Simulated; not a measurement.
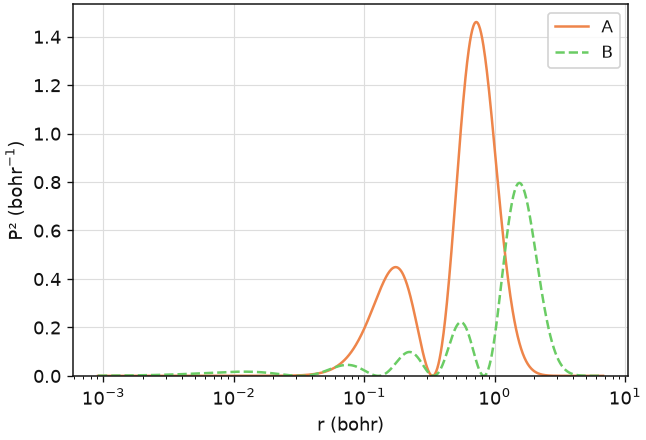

The caesium ion Cs⁺ in the configuration [Xe]. Computed with the in-house radial solver: scalar-relativistic Kohn-Sham, PBEsol, spin-polarised, spherical densities, finite nucleus.

The plot shows the radial probability densities P² of 5s and 4d.

Question: Which curve belongs to which orbital?

Answer: A is 4d; B is 5s. 4d: outer maximum at 0.721 bohr, ⟨r⟩ = 0.837 bohr, 1 node, eigenvalue −79.4 eV; 5s: outer maximum at 1.54 bohr, ⟨r⟩ = 1.74 bohr, 4 nodes, eigenvalue −32.0 eV.

The run behind this took 0.11 s of wall time on one thread (processor not recorded).
